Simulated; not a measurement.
**CuI (Marshite, F-43m): phonon inputs changed**

Which inputs matter for the phonons of CuI (Marshite, F-43m), and which break the run?

Program: an electronic-structure code. Level of theory: DFT LDA, scalar-relativistic, plane waves, PseudoDojo norm-conserving pseudopotentials. Results are calculated unless marked as measured.

The database entry behind the starting cell differs from later determinations by our own check (about 0.15 % long (mineral sample)), so it need not match the best structure at ambient conditions.

In doubt: a PseudoDojo file used here is known to give poor structures and forces, which bears on pressures, cells, forces and phonons.

## Step 1: The starting structure

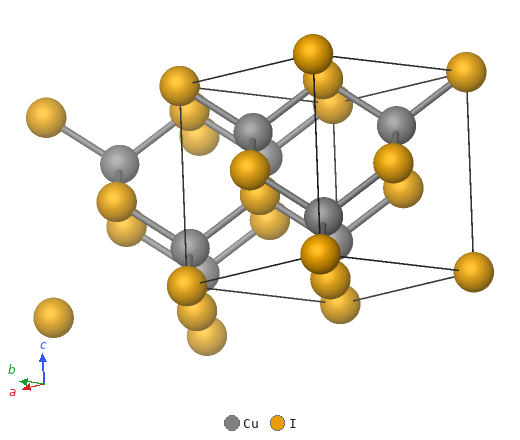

The cell as given, from a free direction (copper grey, iodine orange). 2×1×1 cells are drawn. This picture shows the conventional cell, with its axes. Bonds to atoms that aren't drawn are left out. Some periodic images of atoms are drawn too.

## Step 2: Modes at Γ

The cell comes from relaxations at this level that are not shown. The zone centre comes first: it holds the modes that light can see, as far as symmetry allows. The response to a homogeneous field gives the Born charges and the dielectric tensor, and its change with displacement the Raman tensors.

The input, input.yaml:

```yaml
crystal:
  lattice:
    - [0.0, 2.9262517016, 2.9262517016]
    - [2.9262517016, 0.0, 2.9262517016]
    - [2.9262517016, 2.9262517016, 0.0]
  atoms:
    - { symbol: Cu, position: [0.25, 0.25, 0.25] }
    - { symbol: I, position: [0.0, 0.0, 0.0] }
kpoints:
  mp_grid: { grid: [12, 12, 12] }
hamiltonian:
  xc: lda
  pseudopotentials: { kind: nc, accuracy: standard }
scf:
  occupations: { method: fixed }
output:
  eigenvalues: true
phonons:
  method: dfpt
  dielectric: true
  rigid_motions: translations
  raman: true
```

The run is started by

```bash
$ dft run input.yaml --threads 4 --pin off --max-ram 10240MiB --backend cpu --events-out ev --progress --plain --runs-dir out
```

Output:

```text
Engine: dft, aarch64-unknown-linux-gnu
Pseudopotentials: kind: nc
Pseudopotential: Cu, nc, valence charge 19, recommended cutoff 1251.723767 eV (normal), Cu.nc.paw (PseudoDojo's, or run here from an input of PseudoDojo's; its table is named by hamiltonian.pseudopotentials.accuracy)
Pseudopotential: I, nc, valence charge 7, recommended cutoff 952.398519 eV (normal), I.nc.paw (PseudoDojo's, or run here from an input of PseudoDojo's; its table is named by hamiltonian.pseudopotentials.accuracy)
Functional definition: SPW92
  exchange = slater_x
  correlation = pw_c
Crystal: 2 atoms, lattice volume = 50.115 Å³
Basis set: ecut = 1251.723767 eV, 5029 PW (Γ), exchange–correlation on 96×96×96 points (8 copies of the dense FFT grid, shifted against one another)
Bands: 17, of which v1, the nominal top of the filled ones, is band 13 counted from 1 (12 counted from 0)
Symmetry: 24 space group operations
k-points: 280 of 1728 (irreducible under 4 space group operations, time reversal used)
Non-local potential: Cu, projectors of the file, l = 0: 2, l = 1: 2, l = 2: 2
Non-local potential: I, projectors of the file, l = 0: 2, l = 1: 2, l = 2: 2, l = 3: 2
Initial density: superposition of atomic densities (chi_scale 0.1, normalization cell, long waves kept (reshape's long-wave potential 0.00 eV rms))
Initial wavefunctions: pseudopotential atomic-orbital guess
Functional: x = slater, c = lda
SCF iter   1: F=—  HF=-5510.125833 eV  |F-HF|=—  |Δ(HF+E_count)|=         —  Δρ=3.62e-2  dr2=6.54e-1  ethr=3.10e-3  ⟨swp⟩=6.0  Hψ=22347  notcnv=0  defer=514
preconditioner: auto → none  [insulator: Δε(μ)=1.424 eV  Ē_g=9.799 eV  n_scr=14 (ndim 8)  ℏωp=22.3 eV  f_vac=0.031  ε∞_Penn≈6.2]
SCF iter   2: F=—  HF=-5510.032630 eV  |F-HF|=—  |Δ(HF+E_count)|=   9.32e-2  Δρ=3.77e-2  dr2=4.97e-1  ethr=2.51e-3  ⟨swp⟩=3.9  Hψ=11694  notcnv=0  defer=542
SCF iter   3: F=—  HF=-5509.935485 eV  |F-HF|=—  |Δ(HF+E_count)|=   9.71e-2  Δρ=9.92e-3  dr2=3.32e-2  ethr=1.91e-3  ⟨swp⟩=2.0  Hψ=8955  notcnv=0  defer=546
SCF iter   4: F=—  HF=-5509.926870 eV  |F-HF|=—  |Δ(HF+E_count)|=   8.62e-3  Δρ=2.64e-3  dr2=1.48e-3  ethr=1.28e-4  ⟨swp⟩=2.8  Hψ=7668  notcnv=0  defer=550
SCF iter   5: F=—  HF=-5509.926506 eV  |F-HF|=—  |Δ(HF+E_count)|=   3.63e-4  Δρ=3.79e-4  dr2=2.22e-5  ethr=5.70e-6  ⟨swp⟩=2.8  Hψ=7830  notcnv=0  defer=550
SCF iter   6: F=—  HF=-5509.926496 eV  |F-HF|=—  |Δ(HF+E_count)|=   1.07e-5  Δρ=5.86e-5  dr2=5.95e-7  ethr=8.55e-8  ⟨swp⟩=2.2  Hψ=7250  notcnv=0  defer=545
SCF iter   7: F=—  HF=-5509.926353 eV  |F-HF|=—  |Δ(HF+E_count)|=   1.42e-4  Δρ=6.38e-6  dr2=7.59e-9  ethr=2.29e-9  ⟨swp⟩=2.2  Hψ=6519  notcnv=0  defer=142
SCF iter   8: F=-5509.926353 eV  HF=-5509.926353 eV  |F-HF|=5.82e-11  |Δ(HF+E_count)|=   1.50e-9  Δρ=5.83e-7  dr2=8.52e-11  ethr=1.00e-12  ⟨swp⟩=8.4  Hψ=37777  notcnv=0
SCF 1 converged in 8 iterations: F = -5509.926353 eV  dr2 = 8.52e-11
NSCF: frozen V_eff on 1 k-points
DFPT response loops at Γ: preconditioner auto → none (the input reference at scf.mixing.eps_inf says where Resta's filter doesn't serve); β = 0.50; Broyden in place of MSR1
── the response to a field inside a basis, on 12×12×12 k-points: an SCF that follows is theirs, and a resumed run solves both again ──
Bands: 14, of which v1, the nominal top of the filled ones, is band 13 counted from 1 (12 counted from 0)
k-points: 182
Initial density: handed on by an earlier stage of this run
Initial wavefunctions: pseudopotential atomic-orbital guess (no wavefunctions were taken with the density)
Eigensolver: Dense (182 Hₖ)
SCF iter   1: F=—  HF=-5509.918113 eV  |F-HF|=—  |Δ(HF+E_count)|=         —  Δρ=1.08e-4  dr2=9.80e-7  ethr=1.00e-1
preconditioner: auto → none  [insulator: Δε(μ)=1.255 eV  Ē_g=7.371 eV  n_scr=14 (ndim 8)  ℏωp=22.3 eV  f_vac=0.062  ε∞_Penn≈10.1]
SCF iter   2: F=—  HF=-5509.918114 eV  |F-HF|=—  |Δ(HF+E_count)|=   9.58e-7  Δρ=5.34e-5  dr2=2.17e-7  ethr=3.77e-9
SCF iter   3: F=—  HF=-5509.918115 eV  |F-HF|=—  |Δ(HF+E_count)|=   3.53e-7  Δρ=6.62e-6  dr2=1.29e-8  ethr=8.36e-10
SCF iter   4: F=—  HF=-5509.918115 eV  |F-HF|=—  |Δ(HF+E_count)|=  2.55e-10  Δρ=4.70e-6  dr2=7.82e-9  ethr=4.96e-11
SCF iter   5: F=—  HF=-5509.918115 eV  |F-HF|=—  |Δ(HF+E_count)|=   1.32e-9  Δρ=1.96e-6  dr2=1.29e-9  ethr=3.01e-11
SCF iter   6: F=-5509.918115 eV  HF=-5509.918115 eV  |F-HF|=6.37e-11  |Δ(HF+E_count)|=  2.39e-10  Δρ=4.48e-7  dr2=7.16e-11  ethr=4.95e-12
SCF 1 converged in 6 iterations: F = -5509.918115 eV  dr2 = 7.16e-11
DFPT response loops at Γ: mixed as the last ones told, above
DFPT response loops at Γ: mixed as the last ones told, above
SCF converged after 8 iterations
Free energy (F): -5509.926353 eV
Harris-Foulkes:  -5509.926353 eV  (|F-HF|=5.82e-11)
Internal energy: -5509.926353 eV  (E = F + TS)
E sigma→0 (E₀):  -5509.926353 eV
Fermi energy:    7.941494 eV
--- Per-component energies (eV) ---
  E_band       = -506.014240
  E_kinetic    = 2460.598576
  E_local      = -6229.412395  (includes V_loc(G=0)·N_el)
  E_nonlocal   = -862.769420
  E_hartree    = 2433.435017
  E_xc         = -736.810028
  E_vxc        = -741.300409  (∫ρ·V_xc dr)
  E_ewald      = -2574.968103
  E_smearing   = -0.000000  (= −TS)
  E_closure    = 0.000000  (closes the sum)
  Σ components = -5509.926353   (vs F -5509.926353, Δ=0.00e0)
--- Band table (eV; the first three rows and the last of 280) ---
  k-point 0: bands = [... 9 lower, 5.5583, 7.9415, 7.9415, 7.9415, 9.1510, 12.6785, 12.6785, 12.6785]
  k-point 1: bands = [... 9 lower, 5.5542, 7.4875, 7.8703, 7.8703, 9.6019, 12.6116, 12.8007, 12.8007]
  k-point 2: bands = [... 9 lower, 5.5464, 6.8278, 7.6887, 7.6887, 10.1156, 12.7871, 13.0810, 13.0810]
  k-point 279: bands = [... 9 lower, 5.4855, 5.6577, 5.8735, 6.2860, 12.5131, 12.7665, 13.9829, 14.1860]
--- Phonons (Γ-DFPT): 2 representative perturbations + reference, on 280 of 1728 k-points (Σ response iterations 6) ---
  k mesh reduced under 4 symmetry operations, with k and −k counted as one. Each operation leaves every solved perturbation unchanged. A smaller set is not considered because the run solves the response to a homogeneous field
  ASR residual: 8.808e-4 → 0.000e0 eV/Å²; symmetrization residual: 8.810e-6 eV/Å²
  ASR residual per site (eV/Å²): 8.81e-4 3.00e-5
  Γ frequencies (cm⁻¹): 0.00 0.00 0.00 156.22 156.22 156.22
  ε∞ (high-frequency dielectric tensor):
        6.902192     0.000000    -0.000000
        0.000000     6.902192     0.000000
       -0.000000     0.000000     6.902192
  ε⁰ (static dielectric tensor: ions relaxed, cell fixed):
        7.772072     0.000000    -0.000000
        0.000000     7.772072     0.000000
       -0.000000     0.000000     7.772072
  ε⁰ − ε∞ (ionic part):
        0.869880     0.000000    -0.000000
        0.000000     0.869880     0.000000
       -0.000000     0.000000     0.869880
  softest optical mode at Γ: 156.22 cm⁻¹; the repairs (sum rule, projections) moved no ω² at Γ by more than (2.00 cm⁻¹)²
  Born effective charges Z* (e; rows j = field, columns β = displacement):
    site 0:
         0.95680    0.00000   -0.00000
         0.00000    0.95680    0.00000
        -0.00000    0.00000    0.95680
    site 1:
        -0.95680   -0.00000    0.00000
        -0.00000   -0.95680   -0.00000
         0.00000   -0.00000   -0.95680
  Z* charge neutrality: 5.548e-4 e pre-enforcement
  solved inside a basis spanned on kpoints, on 12×12×12 k-points transformed towards the longest dipole: ε∞ is read to err by 2.0e-2, Z* by 2.0e-2 e (field_mesh: kpoints solves on kpoints); Z* is corrected for what the basis lacks
  Raman tensors (in the event stream and the table raman_tensors.tsv): an entry may err by 7.7e-3 Å², one of the second-order susceptibility by 1.5e-2 pm/V (basis, points and sum rule); their sum over the sites missed zero by 1.482e-4 Å² ahead of its enforcement
  optical modes at Γ without the LO–TO term, one row a degenerate level:
      ω (cm⁻¹)  modes    IR ((D/Å)²/amu)  static Raman (Å⁴/amu)  depolarisation
        156.22      3             1.4964                55.1628           0.750
  optical modes at Γ + LO–TO along q̂ = [1.0000, 0.0000, 0.0000]:
      ω (cm⁻¹)  modes    IR ((D/Å)²/amu)  static Raman (Å⁴/amu)  depolarisation
        156.22      2             0.9976                36.7752           0.750
        165.77      1             0.4988                21.3312           0.750
  optical modes at Γ + LO–TO along q̂ = [0.0000, 1.0000, 0.0000]:
      ω (cm⁻¹)  modes    IR ((D/Å)²/amu)  static Raman (Å⁴/amu)  depolarisation
        156.22      2             0.9976                36.7752           0.750
        165.77      1             0.4988                21.3312           0.750
  optical modes at Γ + LO–TO along q̂ = [0.0000, 0.0000, 1.0000]:
      ω (cm⁻¹)  modes    IR ((D/Å)²/amu)  static Raman (Å⁴/amu)  depolarisation
        156.22      2             0.9976                36.7752           0.750
        165.77      1             0.4988                21.3312           0.750
```

Wall time 6 min (4 threads of Arm Neoverse V2, shared host); peak memory 4.3 GiB.

Reading the cycles: dr2 is the Hartree energy of the density residual (eV), the measure of convergence; HF is the Harris–Foulkes estimate of the energy, which meets the free energy F at convergence.

This step gave:

```yaml
gap_on_the_k_mesh: 1.210 eV
volume_per_atom: 25.06 Å³
sum_rule_residual_before_enforcement: 8.81e-4 eV/Å²
miss_of_the_charge_sum_rule: 5.55e-4 e
estimated_error_of_the_dielectric_tensor: 0.01996
estimated_error_of_the_born_charges: 0.02023 e
point_group: -43m
highest_optical_mode_at_the_zone_centre_no_lo_to_term: 156.2 cm⁻¹
lowest_optical_zone_centre_mode: 156.2 cm⁻¹
mean_high_frequency_dielectric_constant: 6.902
largest_born_charge_third_of_the_trace: 0.9568 e
mean_static_dielectric_constant: 7.772
top_of_the_zone_centre_spectrum_with_the_field: 165.8 cm⁻¹
```

Without the LO-TO term. Patterns of degenerate modes are one choice out of their space. The modes at Γ (shares of kinetic energy by element, %):

| mode | frequency (cm⁻¹) | symmetry | Cu % | I % |
| --- | --- | --- | --- | --- |
| 1 | 0.0 | acoustic | 33 | 67 |
| 2 | 0.0 | acoustic | 33 | 67 |
| 3 | 0.0 | acoustic | 33 | 67 |
| 4 | 156.2 | T2 | 67 | 33 |
| 5 | 156.2 | T2 | 67 | 33 |
| 6 | 156.2 | T2 | 67 | 33 |

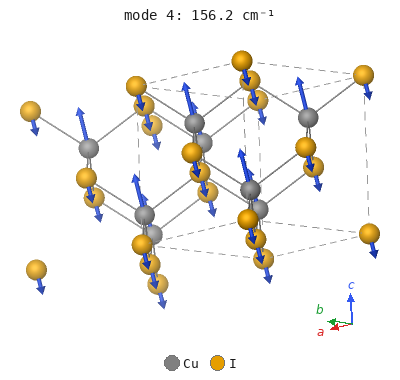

Displacement patterns of mode 4 at Γ; arrows are exaggerated. Bonds to atoms that aren't drawn are left out. 2×1×1 conventional cells are drawn. Some periodic images of atoms are drawn too.

Before it was imposed, the acoustic sum rule was missed by 8.8e-4 eV/Å² and the charge sum rule by 5.5e-4 e. Small misses are needed for a sound result but don't prove that mesh and cutoff are converged. The lowest optical mode is real, 156 cm⁻¹.

## Step 3: Phonons on a q mesh

Stability and thermal properties need the whole zone. Linear response on a 2×2×2 q mesh gives force constants as far as a supercell of that size would, and the tensors from the zone-centre run are typed in so that the long-range dipole term is interpolated apart.

input.yaml, the sections that differ from step 2:

```yaml
phonons:
  method: dfpt
  qmesh: [2, 2, 2]
  temperatures: { t_max: 1000, t_step: 50 }
  qpath:
    path:
      - [[0.0, 0.0, 0.0], [-0.5, -0.5, 0.0], [-0.375, -0.375, 0.25]]
      - [[-0.375, 0.0, 0.375], [0.0, 0.0, 0.0], [0.0, 0.0, 0.5], [-0.5, -0.25, 0.25], [-0.5, -0.5, 0.0]]
    npoints: 10
  non_analytic_term:
    high_frequency_dielectric_tensor: [[6.9022, 0.0, 0.0], [0.0, 6.9022, 0.0], [0.0, 0.0, 6.9022]]
    born_effective_charges:
      - { species: Cu, tensor: [[0.9568, 0.0, 0.0], [0.0, 0.9568, 0.0], [0.0, 0.0, 0.9568]] }
      - { species: I, tensor: [[-0.9568, 0.0, 0.0], [0.0, -0.9568, 0.0], [0.0, 0.0, -0.9568]] }
    source: "zone-centre run at this cell"
# crystal, kpoints, hamiltonian, scf, output: as in step 2
```

Output:

```text
Warning: phonons: the dynamical matrix that this run interpolates holds no multipole term above the dipole-dipole one, and a site of this crystal is no centre of inversion, so its interpolated transverse optical and acoustic branches and sound speeds can stay off near Gamma, and the density of states and the thermodynamics with them. What a run solves at a wave vector of phonons.qpoints, Gamma apart, where the deck admits one, is free of this, and under fd what a larger phonons.supercell samples
[...]
Crystal: 2 atoms, lattice volume = 50.115 Å³
Basis set: ecut = 1251.723767 eV, 5029 PW (Γ), exchange–correlation on 96×96×96 points (8 copies of the dense FFT grid, shifted against one another)
Bands: 17, of which v1, the nominal top of the filled ones, is band 13 counted from 1 (12 counted from 0)
Symmetry: 24 space group operations
k-points: 72 of 1728 (time reversal used)
[...]
SCF iter   1: F=—  HF=-5510.125857 eV  |F-HF|=—  |Δ(HF+E_count)|=         —  Δρ=3.62e-2  dr2=6.54e-1  ethr=3.10e-3  ⟨swp⟩=6.0  Hψ=5748  notcnv=0  defer=126
[...]
SCF iter   9: F=-5509.926353 eV  HF=-5509.926353 eV  |F-HF|=7.28e-12  |Δ(HF+E_count)|=  1.46e-11  Δρ=9.52e-8  dr2=3.15e-12  ethr=1.00e-12  ⟨swp⟩=9.1  Hψ=8170  notcnv=0
SCF 1 converged in 9 iterations: F = -5509.926353 eV  dr2 = 3.15e-12
NSCF: frozen V_eff on 72 k-points
[...]
DFPT response loops at q = (0, 0, 0) (fractional): preconditioner auto → none (the input reference at scf.mixing.eps_inf says where Resta's filter doesn't serve); β = 0.50; Broyden in place of MSR1
[...]
SCF converged after 9 iterations
Free energy (F): -5509.926353 eV
[...]
Internal energy: -5509.926353 eV  (E = F + TS)
E sigma→0 (E₀):  -5509.926353 eV
Fermi energy:    7.941498 eV
[...]
--- Band table (eV; the first three rows and the last of 72) ---
  k-point 0: bands = [... 9 lower, 5.5584, 7.9415, 7.9415, 7.9415, 9.1510, 12.6785, 12.6785, 12.6785]
  k-point 1: bands = [... 9 lower, 5.5542, 7.4875, 7.8703, 7.8703, 9.6019, 12.6116, 12.8007, 12.8007]
  k-point 2: bands = [... 9 lower, 5.5464, 6.8278, 7.6887, 7.6887, 10.1156, 12.7871, 13.0810, 13.0810]
  k-point 71: bands = [... 9 lower, 5.4855, 5.6577, 5.8735, 6.2860, 12.5131, 12.7665, 13.9830, 14.1860]
--- Phonons (Γ-DFPT): 2 representative perturbations + reference (Σ response iterations 5) ---
  ASR residual: 1.498e-5 → 0.000e0 eV/Å²; symmetrization residual: 6.238e-6 eV/Å²
  ASR residual per site (eV/Å²): 1.50e-5 1.13e-5
  Γ frequencies (cm⁻¹): 0.00 0.00 0.00 156.22 156.22 156.22
--- Phonons (arbitrary-q DFPT): 3 irreducible q on the 2×2×2 mesh ---
  q = [0.0000, 0.0000, 0.0000] (star 1, of the zone-centre solve; hermiticity 3.28e-6, symmetrization 3.05e-14): -0.00 0.00 0.00 156.22 156.22 156.22
  q = [0.0000, 0.0000, -0.5000] (star 4, 2 solved perturbations on 476 of 1728 k-point pairs; hermiticity 2.00e-4, symmetrization 2.90e-5, the responses' own estimated error 1.8e-4 eV/Å²): 39.04 39.04 121.62 160.90 161.47 161.47
  q = [0.0000, -0.5000, -0.5000] (star 3, 4 solved perturbations in 886 linear systems a pass and spin channel, the states on 280 of 1728 k-point pairs; hermiticity 1.05e-6, symmetrization 1.38e-7, the responses' own estimated error 1.7e-4 eV/Å²): 54.41 54.41 142.22 143.90 166.37 166.37
  sum rule: each row above includes the acoustic sum rule's correction from the zone centre's row sums; it moved no ω² by more than (0.25 cm⁻¹)²
  mesh force constants: q→R imaginary residual 1.34e-17; ASR residual 1.498e-5 → 0.000e0 eV/Å²; symmetrization residual 3.553e-15 eV/Å²
  interpolated dispersion: 63 rows × 6 modes
  density of states and harmonic sums: on the 18×18×18 q-mesh, interpolated from the force constants of a 2×2×2 supercell (with the dipole–dipole term of supplied tensors)
  largest difference from the sums on the solved wave vectors: F 7.99e-2 eV, S 1.12e-4 and C_V 3.23e-5 eV/K
  zero-point energy: 0.042976 eV/cell   skipped modes (ω ≤ 0): 3   left out of the sums: 8.57e-5 of the cell's modes: C_V's classical limit lies that fraction below 3 k_B per atom; for a crystal, a wire or a layer, F and S can be off by more, and a phonons.interpolated_qmesh denser along its periods is the remedy for the sampling
```

Wall time 2.1 min (4 threads); peak memory 3.4 GiB; 8.1 min of CPU time.

This step gave:

* sum-rule residual before enforcement: 1.50e-5 eV/Å²
* lowest frequency on the path: 0 cm⁻¹
* highest frequency on the path or at a solved wavevector: 172.5 cm⁻¹
* mean frequency: 115.5 cm⁻¹
* Debye temperature (second moment): 235 K
* logarithmic mean frequency: 100.6 cm⁻¹
* lowest mode on the q mesh (acoustic modes at Γ apart): 39.04 cm⁻¹
* zero-point energy per atom: 21.49 meV
* heat capacity at 300 K: 24.20 J/(mol atoms K)
* vibrational entropy at 300 K: 43.50 J/(mol atoms K)

Frequencies (cm⁻¹) solved at each irreducible wavevector; negative means imaginary. Frequencies by wavevector, by row:

| q in reciprocal lattice units | star | mode 1 | mode 2 | mode 3 | mode 4 | mode 5 | mode 6 |
| --- | --- | --- | --- | --- | --- | --- | --- |
| 0 0 0 | 1 | 0 | 0 | 0 | 156.2 | 156.2 | 156.2 |
| 0 0 -0.5 | 4 | 39 | 39 | 121.6 | 160.9 | 161.5 | 161.5 |
| 0 -0.5 -0.5 | 3 | 54.4 | 54.4 | 142.2 | 143.9 | 166.4 | 166.4 |

Symmetry leaves 3 wavevectors to solve. The lowest mode among them, the acoustic zeros apart, lies at q = (0, 0, -0.5) and is real, 39.0 cm⁻¹.

## Step 4: Test: finite displacements in the unit cell alone

The change under test: finite displacements in the unit cell alone. Against the base run the input also has no typed dielectric and Born tensors and a cap on SCF iterations.

input.yaml, the sections that differ from step 3:

```yaml
scf:
  occupations: { method: fixed }
  max_iter: 50
phonons:
  method: fd
# crystal, kpoints, hamiltonian, output: as in step 3
```

Output:

```text
Error: invalid value for `phonons.supercell`: required by the finite-displacement method on a deck with neither qmesh nor qpoints — the diagonal repeat sets the real-space truncation of the force constants; set supercell: [n1, n2, n3], or qmesh: [n1, n2, n3] to solve the wavevectors of that mesh each in its own smallest supercell, or method: dfpt for the supercell-free response
```

Elapsed: 0.02 s, on 4 threads; peak memory 0.031 GiB.

The program refused the input before any cycle.

The program's message: “Error: invalid value for `phonons.supercell`: required by the finite-displacement method on a deck with neither qmesh nor qpoints — the diagonal repeat sets the real-space truncation of the force cons …”

The fault put into the input: finite displacements without a supercell.

(Part 1 of 3 ends here.)

[Logs are printed without paths, hosts, clocks, repeated set-up lines and the standing remarks that a program may print on its own settings, such as how far it seeks lower states.]

[Hosts, paths, dates, database ids (printed as entryN), source tags and the programs' standing remarks are cut or masked in the printed files.]
